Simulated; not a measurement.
Nudged elastic band, with input and output: CH₅BCl₂O

- system: CH₅BCl₂O
- method: RKS PBE0-D4/def2-SVP

Figures and captions count atoms from 1; the log counts them from 0 in places.

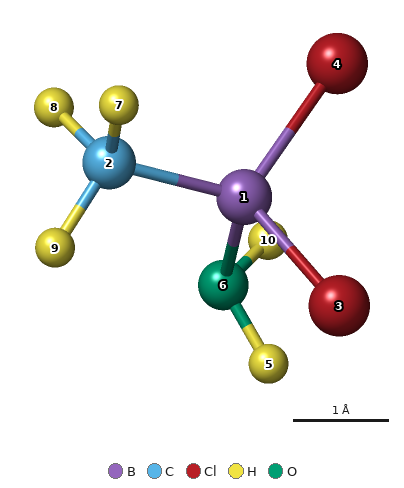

The structure as given in the input (ball-and-stick view, seen at an oblique angle; atoms are numbered from 1 in the order of the input). Bond lengths as drawn: B–C 1.57 Å, B–Cl 1.84 Å, B–O 1.68 Å, C–H 1.09 Å and H–O 0.97 Å.

### The input
```yaml
crystal:
  periodic: [false, false, false]
  atoms:
    - {symbol: B, position_ang: [-0.233022, 0.060845, -0.426188]}
    - {symbol: C, position_ang: [1.115651, 0.665767, 0.102848]}
    - {symbol: Cl, position_ang: [-0.084979, -1.130940, -1.818948]}
    - {symbol: Cl, position_ang: [-1.615595, 1.253482, -0.644698]}
    - {symbol: H, position_ang: [-0.953480, -1.803346, 0.369008]}
    - {symbol: O, position_ang: [-0.851685, -0.930526, 0.780660]}
    - {symbol: H, position_ang: [1.550842, 1.318449, -0.657780]}
    - {symbol: H, position_ang: [0.963262, 1.266026, 1.003612]}
    - {symbol: H, position_ang: [1.848364, -0.114434, 0.325176]}
    - {symbol: H, position_ang: [-1.739358, -0.585222, 0.966310]}
basis:
  gaussian: {orbitals: def2-SVP}
hamiltonian: {xc: pbe0, dispersion: d4}
neb:
  images: 5
  climbing: true
  max_iterations: 40
  initial_path: idpp
  final_atoms:
    - {symbol: B, position_ang: [-1.622679, -0.104015, -0.764997]}
    - {symbol: C, position_ang: [1.618468, 0.401661, 0.672538]}
    - {symbol: Cl, position_ang: [-1.002130, -0.646116, -2.322601]}
    - {symbol: Cl, position_ang: [-1.936517, 1.591527, -0.499267]}
    - {symbol: H, position_ang: [0.769183, 0.028115, 1.244387]}
    - {symbol: O, position_ang: [-1.867668, -0.970928, 0.228004]}
    - {symbol: H, position_ang: [1.512221, 0.120685, -0.375419]}
    - {symbol: H, position_ang: [1.656132, 1.487483, 0.751966]}
    - {symbol: H, position_ang: [2.539184, -0.025712, 1.068853]}
    - {symbol: H, position_ang: [-1.666195, -1.882600, -0.003462]}
```

Run on 4 threads of Intel Xeon @ 2.50GHz, 180 GiB of memory available, shared host.

Run as:
```bash
dft run in.yaml --threads 4 --pin off --events-out ev --progress --plain --max-ram 9574MiB
```

### What the program printed
```
Functional definition: PBE0
  name "PBE0"
  cite "Adamo & Barone, J. Chem. Phys. 110, 6158 (1999) doi:10.1063/1.478522"
  cite "Perdew, Burke & Ernzerhof, Phys. Rev. Lett. 77, 3865 (1996) doi:10.1103/PhysRevLett.77.3865"
  parent pbe
  parameter a = 0.25
  parameter kappa = 0.804
  parameter beta = 0.06672455060314922
  exchange = (1 - a)*pbe_x(kappa = kappa, mu = beta*pi^2/3) + a*exact_x
  correlation = pbe_c(beta = beta)
1090 factors; integrals over basis functions are off by at most 3.1e-4 eV
mean field evaluation 1: about -28861.1106 eV, gradient 5.2e1 eV
mean field evaluation 2: about -28859.1920 eV, gradient 6.0e1 eV
mean field evaluation 4: about -28866.8076 eV, gradient 1.8e0 eV
mean field evaluation 8: about -28866.8688 eV, gradient 1.8e-1 eV
mean field evaluation 16: about -28866.8689 eV, gradient 8.4e-6 eV
mean field -28866.86891506 eV, -1060.8378659619 hartree, gradient 8.4e-6 eV, S^2 0.000000; 0 other end points of the search recorded, 0 dependent functions left out
the calculation of the forces begins
reference -28866.86893773 eV, -1060.8378667952 hartree; 29, 29 occupied and 74, 74 virtual orbitals, 1090 factors
1087 factors; integrals over basis functions are off by at most 8.8e-4 eV
mean field evaluation 32: about -28867.7611 eV, gradient 2.5e-5 eV
mean field -28867.76111276 eV, -1060.8706536228 hartree, gradient 2.5e-5 eV, S^2 0.000000; 0 other end points of the search recorded, 0 dependent functions left out
[... from here on the field's lines of each further geometry are left out, up to the last ...]
WARN: NEB end point (image 0): max|allowed force component| = 2.281e-1 eV/Å (the criterion of neb.relax_end_points is 1.000e-2). That is over neb.f_tol: it is no minimum, so the barrier can be far off. Relax it first
WARN: NEB end point (image 6): max|allowed force component| = 2.900e-1 eV/Å (the criterion of neb.relax_end_points is 1.000e-2). That is over neb.f_tol: it is no minimum, so the barrier can be far off. Relax it first
NEB iter   1: max|band force component| = 5.651e0 eV/Å  barrier→ = 5.6779 eV  barrier← = 6.5322 eV  Δτ_max = 0.2000 Å  (194 SCF iters)
NEB iter   2: max|band force component| = 5.299e0 eV/Å  barrier→ = 4.5934 eV  barrier← = 5.4477 eV  Δτ_max = 0.2000 Å  (154 SCF iters)
NEB iter   3: max|band force component| = 1.068e1 eV/Å  barrier→ = 3.5368 eV  barrier← = 4.3911 eV  Δτ_max = 0.1009 Å  (157 SCF iters)
NEB iter   4: max|band force component| = 3.164e0 eV/Å  barrier→ = 3.0588 eV  barrier← = 3.9131 eV  Δτ_max = 0.2000 Å  (146 SCF iters)
NEB iter   5: max|band force component| = 2.744e0 eV/Å  barrier→ = 2.1509 eV  barrier← = 3.0052 eV  Δτ_max = 0.2000 Å  (147 SCF iters)
NEB iter   6: max|band force component| = 2.547e0 eV/Å  barrier→ = 1.4669 eV  barrier← = 2.3212 eV  Δτ_max = 0.2000 Å  (149 SCF iters)
NEB iter   7: max|band force component| = 5.821e0 eV/Å  barrier→ = 1.2302 eV  barrier← = 2.0845 eV  Δτ_max = 0.0983 Å  (151 SCF iters)
NEB iter   8: max|band force component| = 1.109e0 eV/Å  barrier→ = 0.7864 eV  barrier← = 1.6407 eV  Δτ_max = 0.1547 Å  (148 SCF iters)
NEB iter   9: max|band force component| = 5.668e-1 eV/Å  barrier→ = 0.6569 eV  barrier← = 1.5112 eV  Δτ_max = 0.2000 Å  (147 SCF iters)
NEB iter  10: max|band force component| = 8.142e-1 eV/Å  barrier→ = 0.7219 eV  barrier← = 1.5762 eV  Δτ_max = 0.0989 Å  (144 SCF iters)
NEB iter  11: max|band force component| = 7.187e-1 eV/Å  barrier→ = 0.5970 eV  barrier← = 1.4513 eV  Δτ_max = 0.1021 Å  (150 SCF iters)
NEB iter  12: max|band force component| = 7.855e-1 eV/Å  barrier→ = 0.5906 eV  barrier← = 1.4449 eV  Δτ_max = 0.0501 Å  (144 SCF iters)
NEB iter  13: max|band force component| = 5.818e-1 eV/Å  barrier→ = 0.5831 eV  barrier← = 1.4374 eV  Δτ_max = 0.0502 Å  (143 SCF iters)
NEB iter  14: max|band force component| = 1.115e0 eV/Å  barrier→ = 0.6531 eV  barrier← = 1.5074 eV  Δτ_max = 0.0250 Å  (142 SCF iters)
NEB iter  15: max|band force component| = 8.147e-1 eV/Å  barrier→ = 0.6780 eV  barrier← = 1.5324 eV  Δτ_max = 0.0500 Å  (139 SCF iters)
NEB iter  16: max|band force component| = 5.976e-1 eV/Å  barrier→ = 0.7793 eV  barrier← = 1.6337 eV  Δτ_max = 0.1000 Å  (133 SCF iters)
NEB iter  17: max|band force component| = 6.210e-1 eV/Å  barrier→ = 1.0606 eV  barrier← = 1.9149 eV  Δτ_max = 0.1012 Å  (132 SCF iters)
NEB iter  18: max|band force component| = 7.229e-1 eV/Å  barrier→ = 1.1882 eV  barrier← = 2.0425 eV  Δτ_max = 0.1007 Å  (132 SCF iters)
NEB iter  19: max|band force component| = 8.376e-1 eV/Å  barrier→ = 1.2745 eV  barrier← = 2.1288 eV  CI = image 3  Δτ_max = 0.2000 Å  (135 SCF iters)
NEB iter  20: max|band force component| = 1.659e0 eV/Å  barrier→ = 1.5811 eV  barrier← = 2.4355 eV  CI = image 3  Δτ_max = 0.0983 Å  (152 SCF iters)
NEB iter  21: max|band force component| = 1.073e0 eV/Å  barrier→ = 1.4029 eV  barrier← = 2.2572 eV  CI = image 3  Δτ_max = 0.1974 Å  (151 SCF iters)
NEB iter  22: max|band force component| = 1.510e0 eV/Å  barrier→ = 1.3715 eV  barrier← = 2.2258 eV  CI = image 3  Δτ_max = 0.1000 Å  (137 SCF iters)
NEB iter  23: max|band force component| = 2.717e-1 eV/Å  barrier→ = 1.3594 eV  barrier← = 2.2138 eV  CI = image 3  Δτ_max = 0.0573 Å  (139 SCF iters)
NEB iter  24: max|band force component| = 2.130e-1 eV/Å  barrier→ = 1.3581 eV  barrier← = 2.2125 eV  CI = image 3  Δτ_max = 0.0287 Å  (151 SCF iters)
NEB iter  25: max|band force component| = 5.423e-2 eV/Å  barrier→ = 1.3578 eV  barrier← = 2.2122 eV  CI = image 3  Δτ_max = 0.0283 Å  (136 SCF iters)
NEB iter  26: max|band force component| = 7.863e-2 eV/Å  barrier→ = 1.3575 eV  barrier← = 2.2119 eV  CI = image 3  Δτ_max = 0.0142 Å  (124 SCF iters)
the calculation of the forces begins
reference -28865.53039910 eV, -1060.7886764077 hartree; 29, 29 occupied and 74, 74 virtual orbitals, 1090 factors
these checks for a lower state are left out or cut short: stability, starts, cluster_reference, orbital_swaps, neighbouring_geometries, increment
1090 factors; integrals over basis functions are off by at most 7.3e-4 eV
mean field -28865.52710672 eV, -1060.7885554149 hartree, gradient 2.6e-6 eV, S^2 0.000000; 0 other end points of the search recorded, 0 dependent functions left out
the calculation of the forces begins
reference -28865.52712936 eV, -1060.7885562469 hartree; 29, 29 occupied and 74, 74 virtual orbitals, 1090 factors
NEB iter  27: max|band force component| = 2.690e-2 eV/Å  barrier→ = 1.3572 eV  barrier← = 2.2116 eV  CI = image 3  CI's point: of a kind that is not told: the force calls were inconclusive, a negative curvature could not be distinguished from the path's own, the only one lies far off the path, or fixed occupations may fill a level only in part  Δτ_max = 0.0000 Å  (1051 SCF iters)
```

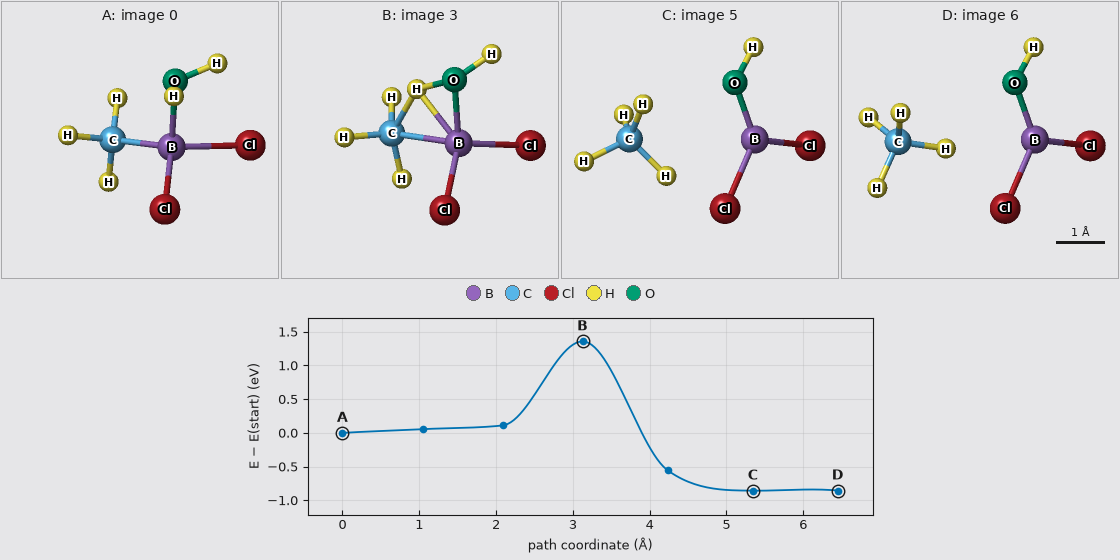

Images of the last band (counted from 0; ball-and-stick, seen at a tilt) above the energy along the path; the line is a cubic interpolation that uses the forces. The highest image is number 3, 1.357 eV above the start and 2.212 eV above the end (the climbing image); the end lies 0.854 eV below the start. The path is 6.45 Å long. The band converged in 27 iterations. The end points carry forces over 0.1 eV/Å, so they aren't fully relaxed minima and the barriers are approximate.

```
Total energy: -28865.71629480 eV, -1060.7955079486 hartree
Atom 0 at    -0.549433     0.271002    -0.445080 Å, force    -0.016580    -0.003078     0.015696 eV/Å
Atom 1 at     1.029133     0.131730     0.358036 Å, force     0.001091     0.015748    -0.005562 eV/Å
Atom 2 at    -0.464951    -0.592705    -2.042782 Å, force     0.002271    -0.005317    -0.012867 eV/Å
Atom 3 at    -1.034034     2.001062    -0.485374 Å, force     0.000925     0.003347     0.001218 eV/Å
Atom 4 at    -0.127873    -0.493286     0.709966 Å, force     0.000676    -0.004614     0.000599 eV/Å
Atom 5 at    -1.379939    -0.538838     0.549510 Å, force     0.007697    -0.012358    -0.006345 eV/Å
Atom 6 at     1.521888     0.673084    -0.460645 Å, force    -0.002084    -0.008604    -0.001027 eV/Å
Atom 7 at     1.166787     0.721206     1.275833 Å, force    -0.000161    -0.000643     0.000726 eV/Å
Atom 8 at     1.555362    -0.836423     0.422303 Å, force    -0.000643    -0.003809     0.007128 eV/Å
Atom 9 at    -1.716939    -1.336730     0.118231 Å, force     0.006807     0.019329     0.000434 eV/Å
Dipole moment:     0.308712    -0.499308     0.367787 e Å
```

### The last band as extended XYZ (Å, eV, eV/Å)
```
10
Properties=species:S:1:pos:R:3:forces:R:3 image=0 energy=-28867.07351
B    -0.2330    0.0608   -0.4262   -0.0306  -0.0170  -0.0079
C     1.1157    0.6658    0.1028   -0.1332  -0.0783  -0.0179
Cl   -0.0850   -1.1309   -1.8189   -0.0287  -0.0565  -0.0183
Cl   -1.6156    1.2535   -0.6447   -0.0654   0.0004   0.0098
H    -0.9535   -1.8033    0.3690   -0.0561  -0.0897  -0.0872
O    -0.8517   -0.9305    0.7807    0.1882   0.0878   0.0707
H     1.5508    1.3184   -0.6578    0.1051   0.1672  -0.2022
H     0.9633    1.2660    1.0036   -0.0372   0.1558   0.2281
H     1.8484   -0.1144    0.3252    0.1886  -0.1962   0.0545
H    -1.7394   -0.5852    0.9663   -0.1307   0.0264  -0.0295
10
Properties=species:S:1:pos:R:3:forces:R:3 image=1 energy=-28867.01809
B    -0.3047    0.1878   -0.4228    0.0061  -0.0040  -0.0001
C     1.1342    0.5479    0.1164    0.0040   0.0063  -0.0007
Cl   -0.3432   -0.9555   -1.8698    0.0105  -0.0069   0.0047
Cl   -1.5050    1.5520   -0.5666   -0.0042  -0.0125   0.0002
H    -0.5518   -1.6016    0.7823   -0.0105  -0.0345  -0.0286
O    -1.0117   -0.7470    0.7742    0.0077  -0.0034   0.0068
H     1.6583    1.1629   -0.6309    0.0010   0.0063  -0.0017
H     1.0873    1.1272    1.0513    0.0007   0.0065  -0.0013
H     1.7572   -0.3464    0.2845    0.0086   0.0084   0.0020
H    -1.9207   -0.9271    0.4814   -0.0241   0.0339   0.0188
10
Properties=species:S:1:pos:R:3:forces:R:3 image=2 energy=-28866.96262
B    -0.3640    0.2901   -0.4499    0.0368   0.0146  -0.0006
C     1.1026    0.3868    0.1462    0.0134   0.0291  -0.0305
Cl   -0.5225   -0.7768   -1.9526   -0.0071  -0.0095   0.0059
Cl   -1.2937    1.8390   -0.5655   -0.0139  -0.0073  -0.0058
H    -0.5029   -1.0784    1.1696   -0.0826  -0.1044   0.0709
O    -1.2023   -0.6282    0.6721    0.0222  -0.0046   0.0112
H     1.7341    0.9471   -0.5578    0.0510   0.0279  -0.0024
H     1.1290    0.9303    1.1053   -0.0031   0.0105  -0.0167
H     1.5828   -0.5992    0.2800   -0.0086   0.0140  -0.0191
H    -1.6631   -1.3106    0.1526   -0.0081   0.0297  -0.0128
10
Properties=species:S:1:pos:R:3:forces:R:3 image=3 energy=-28865.71627
B    -0.5494    0.2710   -0.4451   -0.0166  -0.0031   0.0157
C     1.0291    0.1317    0.3580    0.0011   0.0157  -0.0056
Cl   -0.4650   -0.5927   -2.0428    0.0023  -0.0053  -0.0129
Cl   -1.0340    2.0011   -0.4854    0.0009   0.0033   0.0012
H    -0.1279   -0.4933    0.7100    0.0007  -0.0046   0.0006
O    -1.3799   -0.5388    0.5495    0.0077  -0.0124  -0.0063
H     1.5219    0.6731   -0.4606   -0.0021  -0.0086  -0.0010
H     1.1668    0.7212    1.2758   -0.0002  -0.0006   0.0007
H     1.5554   -0.8364    0.4223   -0.0006  -0.0038   0.0071
H    -1.7169   -1.3367    0.1182    0.0068   0.0193   0.0004
10
Properties=species:S:1:pos:R:3:forces:R:3 image=4 energy=-28867.62834
B    -1.0870    0.3674   -0.7025   -0.4580   0.0245  -0.2104
C     1.2390   -0.0824    0.6397    0.2095  -0.0938   0.1705
Cl   -0.4522   -0.3698   -2.1822   -0.0852   0.0482  -0.0532
Cl   -0.9554    2.0972   -0.4502   -0.0616   0.0063  -0.0462
H     0.1955   -0.4104    0.6875    0.3123   0.0925   0.0210
O    -1.8016   -0.3608    0.1780   -0.3233   0.1167  -0.2063
H     1.4663    0.5238   -0.2462   -0.0965  -0.0732   0.0590
H     1.4164    0.5156    1.5392    0.2354  -0.0333   0.1229
H     1.8441   -0.9929    0.6144    0.3008  -0.0340   0.1407
H    -1.8651   -1.2875   -0.0777   -0.0334  -0.0539   0.0020
10
Properties=species:S:1:pos:R:3:forces:R:3 image=5 energy=-28867.92965
B    -1.3733    0.4988   -0.9236   -0.0060   0.0028  -0.0005
C     1.4672   -0.2061    0.8757    0.0032   0.0000   0.0007
Cl   -0.6089   -0.0615   -2.4138   -0.0036   0.0017  -0.0051
Cl   -1.2613    2.1845   -0.4696   -0.0031  -0.0002  -0.0021
H     0.4355   -0.5587    1.0036    0.0047  -0.0025   0.0057
O    -2.0454   -0.3426   -0.1268   -0.0047   0.0030  -0.0025
H     1.5496    0.3751   -0.0519    0.0020  -0.0032   0.0019
H     1.7374    0.4295    1.7289    0.0041   0.0011   0.0005
H     2.1458   -1.0678    0.8274    0.0048  -0.0006   0.0047
H    -2.0465   -1.2511   -0.4498   -0.0016  -0.0022  -0.0032
10
Properties=species:S:1:pos:R:3:forces:R:3 image=6 energy=-28867.92784
B    -1.3735    0.3315   -1.1103   -0.0700  -0.1400   0.0813
C     1.4175   -0.0229    1.1060   -0.0063  -0.0028  -0.0070
Cl   -0.4186    0.1101   -2.5747    0.0733  -0.0238  -0.0896
Cl   -1.6061    1.9340   -0.4609   -0.0073   0.1053   0.0559
H     0.4220   -0.3977    1.3434   -0.2679  -0.1032   0.0451
O    -1.9360   -0.7100   -0.4805    0.0002   0.1530   0.0295
H     1.5625   -0.0143    0.0255    0.0232   0.0030  -0.2900
H     1.5217    0.9907    1.4912    0.0199   0.2780   0.0999
H     2.1670   -0.6670    1.5652    0.2048  -0.1727   0.1259
H    -1.7566   -1.5543   -0.9049    0.0300  -0.0970  -0.0510
```

### Key numbers

```csv
quantity,value
outcome,converged
"barrier, forward",1.357 eV
"barrier, backward",2.212 eV
dipole moment (one image of the band),3.33 D
wall time,13 min (CPU time 31 min)
peak memory,0.52 GiB
```
